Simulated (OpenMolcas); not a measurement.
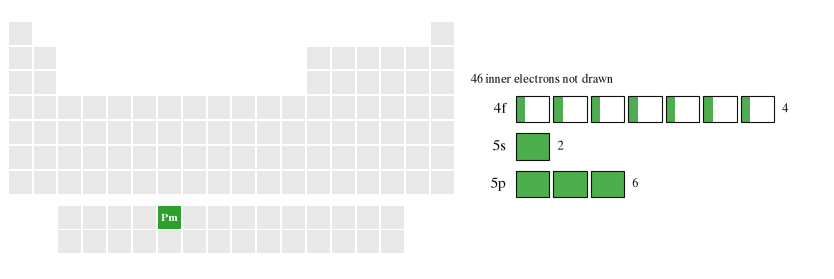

Figure 1. Left, the place of promethium in the periodic table; right, the outer shells of the leading configuration of the lowest level: a box for each of the 2l + 1 orbitals, shaded by the share of the shell that is filled, with the electron count at the right.

## Multiconfigurational calculation for Pm³⁺ (part 1 of 2)

System: Pm³⁺, among 2 point charges of −1 e at 2.65 Å, linear (D∞h), whose field is part of the energies.
Method: state-averaged CASSCF, active space 4 electrons in the shell 4f, basis ANO-RCC-VTZP, DKH2 scalar Hamiltonian, spin-orbit coupling by RASSI with atomic mean-field integrals (OpenMolcas).

**Log (extracts)**
```
--- SEWARD ---
Basis set label: PM.ANO-RCC...8S7P5D3F2G1H.

      Electronic valence basis set:
      ------------------
      Associated Effective Charge  61.000000 au
      Associated Actual Charge     61.000000 au
      Nuclear Model: Point charge

      Shell  nPrim  nBasis  Cartesian Spherical Contaminant
         s      25       8        X
         p      22       7        X
         d      15       5                 X
         f      11       3                 X
         g       4       2                 X
         h       2       1                 X
                  Relativistic Douglas-Kroll-Hess integrals:
                    - DKH order of Hamiltonian: 2
                    - DKH order of Properties : 0
                  Atomic mean-field integrals
--- RASSCF ---
Wave function specifications:
      -----------------------------

      Number of closed shell electrons          54
      Number of electrons in active shells       4
      Max number of holes in RAS1 space          0
      Max nr of electrons in RAS3 space          0
      Number of inactive orbitals               27
      Number of active orbitals                  7
      Number of secondary orbitals              70
      Spin quantum number                      2.0
      State symmetry                             1
Orbital specifications:
      -----------------------

      Symmetry species                           1   2
                                                ag  au
      Frozen orbitals                            0   0
      Inactive orbitals                         15  12
      Active orbitals                            0   7
      RAS1 orbitals                              0   0
      RAS2 orbitals                              0   7
      RAS3 orbitals                              0   0
      Secondary orbitals                        36  34
      Deleted orbitals                           0   0
      Number of basis functions                 51  53
      Number of CSFs                            35
      Number of root(s) required                35
      Iter CI   SX   CI       RASSCF       Energy    max ROT     max BLB   max BLB  Level Ln srch  Step   QN
          iter iter root      energy       change     param      element    value   shift minimum  type update
 Nr of preliminary CI iterations:   1
      Total energies have been shifted. Add               -10000.00 au
        1   1   11    0   -11.88187490    0.00E+00  -1.08E-01*  12  25 2 -3.04E-01*  0.00   0.00    SX    NO
        2   1   12    0   -11.98619065   -1.04E-01*  7.48E-02   14  23 1 -1.48E-01*  0.43   0.00    SX    NO
        3   1   11    0   -12.01908322   -3.29E-02* -4.13E-02   10  19 1  7.94E-02*  0.18   0.00    SX    NO
        4   1   11    0   -12.02604376   -6.96E-03*  2.90E-02   11  20 1 -4.92E-02*  0.32   0.00    SX    NO
        5   1   11    0   -12.02946997   -3.43E-03*  1.06E-02   14  23 1  3.11E-02*  0.23   0.62    QN   YES
        6   1    8    0   -12.03149905   -2.03E-03* -2.27E-04   10  19 1  1.34E-03*  0.27   1.03    QN   YES
        7   1    7    0   -12.03150148   -2.43E-06* -1.33E-04   12  22 2  7.31E-05   0.27   0.99    QN   YES
        8   1    6    0   -12.03150150   -2.33E-08* -5.07E-05   15  21 2  2.20E-05   0.27   0.78    QN   YES
        9   1    5    0   -12.03150151   -4.39E-09  -6.54E-06   12  16 2  9.66E-06   0.27   0.99    QN   YES
      Convergence after  9 iterations
       10   1    5    0   -12.03150151   -1.93E-10  -6.54E-06   12  16 2  3.52E-06   0.27   0.99    QN   YES
      Natural orbitals and occupation numbers for root  1
      sym 2:   0.735738   0.206888   0.835987   0.324832   0.835987   0.324832   0.735738
      Natural orbitals and occupation numbers for root  2
      sym 2:   0.414489   0.216345   0.783655   0.965002   0.585511   0.416253   0.618744
      Natural orbitals and occupation numbers for root  3
      sym 2:   0.965002   0.783655   0.618744   0.216345   0.416253   0.585511   0.414489
::    RASSCF root number  1 Total energy: -10012.10144739
::    RASSCF root number  2 Total energy: -10012.10137771
::    RASSCF root number  3 Total energy: -10012.10137771
::    RASSCF root number  4 Total energy: -10012.10118394
::    RASSCF root number  5 Total energy: -10012.10118394
::    RASSCF root number  6 Total energy: -10012.10089721
::    RASSCF root number  7 Total energy: -10012.10089721
::    RASSCF root number  8 Total energy: -10012.10051743
::    RASSCF root number  9 Total energy: -10012.10051743
::    RASSCF root number 10 Total energy: -10012.09993727
::    RASSCF root number 11 Total energy: -10012.09993727
::    RASSCF root number 12 Total energy: -10012.09885781
::    RASSCF root number 13 Total energy: -10012.09885781
::    RASSCF root number 14 Total energy: -10012.03332855
::    RASSCF root number 15 Total energy: -10012.03332855
::    RASSCF root number 16 Total energy: -10012.03199991
::    RASSCF root number 17 Total energy: -10012.03199991
::    RASSCF root number 18 Total energy: -10012.03159464
::    RASSCF root number 19 Total energy: -10012.03066912
::    RASSCF root number 20 Total energy: -10012.03066912
::    RASSCF root number 21 Total energy: -10012.03007351
::    RASSCF root number 22 Total energy: -10011.99238093
::    RASSCF root number 23 Total energy: -10011.99221425
::    RASSCF root number 24 Total energy: -10011.99221425
::    RASSCF root number 25 Total energy: -10011.99215200
::    RASSCF root number 26 Total energy: -10011.99215200
::    RASSCF root number 27 Total energy: -10011.99165962
::    RASSCF root number 28 Total energy: -10011.99165962
::    RASSCF root number 29 Total energy: -10011.99144660
::    RASSCF root number 30 Total energy: -10011.99144660
--- RASSCF ---
Wave function specifications:
      -----------------------------

      Number of closed shell electrons          54
      Number of electrons in active shells       4
      Max number of holes in RAS1 space          0
      Max nr of electrons in RAS3 space          0
      Number of inactive orbitals               27
      Number of active orbitals                  7
      Number of secondary orbitals              70
      Spin quantum number                      1.0
      State symmetry                             1
Orbital specifications:
      -----------------------

      Symmetry species                           1   2
                                                ag  au
      Frozen orbitals                            0   0
      Inactive orbitals                         15  12
      Active orbitals                            0   7
      RAS1 orbitals                              0   0
      RAS2 orbitals                              0   7
      RAS3 orbitals                              0   0
      Secondary orbitals                        36  34
      Deleted orbitals                           0   0
      Number of basis functions                 51  53
      Number of CSFs                           210
      Number of root(s) required               162
      Iter CI   SX   CI       RASSCF       Energy    max ROT     max BLB   max BLB  Level Ln srch  Step   QN
          iter iter root      energy       change     param      element    value   shift minimum  type update
 Nr of preliminary CI iterations:   1
        1   1    0    0-10011.93768254    0.00E+00   0.00E+00   15  31 2 -6.14E-03*  0.00   0.00    SX    NO
      Natural orbitals and occupation numbers for root  1
      sym 2:   0.607337   0.581484   0.515954   0.590449   0.515954   0.581484   0.607337
      Natural orbitals and occupation numbers for root  2
      sym 2:   0.607337   0.581484   0.515954   0.590449   0.515954   0.581484   0.607337
      Natural orbitals and occupation numbers for root  3
      sym 2:   0.605730   0.547935   0.606196   0.480279   0.605730   0.547935   0.606196
::    RASSCF root number  1 Total energy: -10012.01873625
::    RASSCF root number  2 Total energy: -10012.01873625
::    RASSCF root number  3 Total energy: -10012.01852349
::    RASSCF root number  4 Total energy: -10012.01852349
::    RASSCF root number  5 Total energy: -10012.01835382
::    RASSCF root number  6 Total energy: -10012.01835382
::    RASSCF root number  7 Total energy: -10012.01821304
::    RASSCF root number  8 Total energy: -10012.01821304
::    RASSCF root number  9 Total energy: -10012.01810436
::    RASSCF root number 10 Total energy: -10012.01810436
::    RASSCF root number 11 Total energy: -10012.01803002
::    RASSCF root number 12 Total energy: -10012.01803002
::    RASSCF root number 13 Total energy: -10012.01798812
::    RASSCF root number 14 Total energy: -10012.01798812
::    RASSCF root number 15 Total energy: -10012.01797480
::    RASSCF root number 16 Total energy: -10011.99658090
::    RASSCF root number 17 Total energy: -10011.99649890
::    RASSCF root number 18 Total energy: -10011.99649890
::    RASSCF root number 19 Total energy: -10011.99623485
::    RASSCF root number 20 Total energy: -10011.99623485
::    RASSCF root number 21 Total energy: -10011.99571932
::    RASSCF root number 22 Total energy: -10011.99571932
::    RASSCF root number 23 Total energy: -10011.99475225
::    RASSCF root number 24 Total energy: -10011.99475225
::    RASSCF root number 25 Total energy: -10011.99296417
::    RASSCF root number 26 Total energy: -10011.99296417
::    RASSCF root number 27 Total energy: -10011.98784257
::    RASSCF root number 28 Total energy: -10011.98768147
::    RASSCF root number 29 Total energy: -10011.98768147
::    RASSCF root number 30 Total energy: -10011.98757317
--- RASSCF ---
Wave function specifications:
      -----------------------------

      Number of closed shell electrons          54
      Number of electrons in active shells       4
      Max number of holes in RAS1 space          0
      Max nr of electrons in RAS3 space          0
      Number of inactive orbitals               27
      Number of active orbitals                  7
      Number of secondary orbitals              70
      Spin quantum number                      0.0
      State symmetry                             1
Orbital specifications:
      -----------------------

      Symmetry species                           1   2
                                                ag  au
      Frozen orbitals                            0   0
      Inactive orbitals                         15  12
      Active orbitals                            0   7
      RAS1 orbitals                              0   0
      RAS2 orbitals                              0   7
      RAS3 orbitals                              0   0
      Secondary orbitals                        36  34
      Deleted orbitals                           0   0
      Number of basis functions                 51  53
      Number of CSFs                           196
      Number of root(s) required               162
      Iter CI   SX   CI       RASSCF       Energy    max ROT     max BLB   max BLB  Level Ln srch  Step   QN
          iter iter root      energy       change     param      element    value   shift minimum  type update
 Nr of preliminary CI iterations:   1
        1   1    0    0-10011.86815211    0.00E+00   0.00E+00   15  31 2 -1.05E-02*  0.00   0.00    SX    NO
      Natural orbitals and occupation numbers for root  1
      sym 2:   0.781015   0.507709   0.641537   0.139479   0.641537   0.507709   0.781015
      Natural orbitals and occupation numbers for root  2
      sym 2:   0.781015   0.507709   0.641537   0.139479   0.641537   0.507709   0.781015
      Natural orbitals and occupation numbers for root  3
      sym 2:   0.687767   0.683446   0.184538   0.888498   0.184538   0.687767   0.683446
::    RASSCF root number  1 Total energy: -10011.97059152
::    RASSCF root number  2 Total energy: -10011.97059152
::    RASSCF root number  3 Total energy: -10011.96949666
::    RASSCF root number  4 Total energy: -10011.96949666
::    RASSCF root number  5 Total energy: -10011.96868191
::    RASSCF root number  6 Total energy: -10011.96868191
::    RASSCF root number  7 Total energy: -10011.96801173
::    RASSCF root number  8 Total energy: -10011.96801173
::    RASSCF root number  9 Total energy: -10011.96743476
::    RASSCF root number 10 Total energy: -10011.96743476
::    RASSCF root number 11 Total energy: -10011.96694717
::    RASSCF root number 12 Total energy: -10011.96694717
::    RASSCF root number 13 Total energy: -10011.96656954
::    RASSCF root number 14 Total energy: -10011.96656954
::    RASSCF root number 15 Total energy: -10011.96632894
::    RASSCF root number 16 Total energy: -10011.96632894
::    RASSCF root number 17 Total energy: -10011.96624619
::    RASSCF root number 18 Total energy: -10011.95372899
::    RASSCF root number 19 Total energy: -10011.95322436
::    RASSCF root number 20 Total energy: -10011.95322436
::    RASSCF root number 21 Total energy: -10011.95234564
::    RASSCF root number 22 Total energy: -10011.95234564
::    RASSCF root number 23 Total energy: -10011.94277201
::    RASSCF root number 24 Total energy: -10011.94269017
::    RASSCF root number 25 Total energy: -10011.94269017
::    RASSCF root number 26 Total energy: -10011.94225512
::    RASSCF root number 27 Total energy: -10011.94225512
::    RASSCF root number 28 Total energy: -10011.94111507
::    RASSCF root number 29 Total energy: -10011.94111507
::    RASSCF root number 30 Total energy: -10011.93885000
```

(Continued in part 2.) Outcome of the run: converged.

Cost: the OpenMolcas run behind this took 75 s (wall time) on one thread of Arm Neoverse V1. The command was `OMP_NUM_THREADS=1 MOLCAS_MEM=2252 MOLCAS_PROJECT=a pymolcas a.inp > a.log`. The host was shared, so the time is rough.
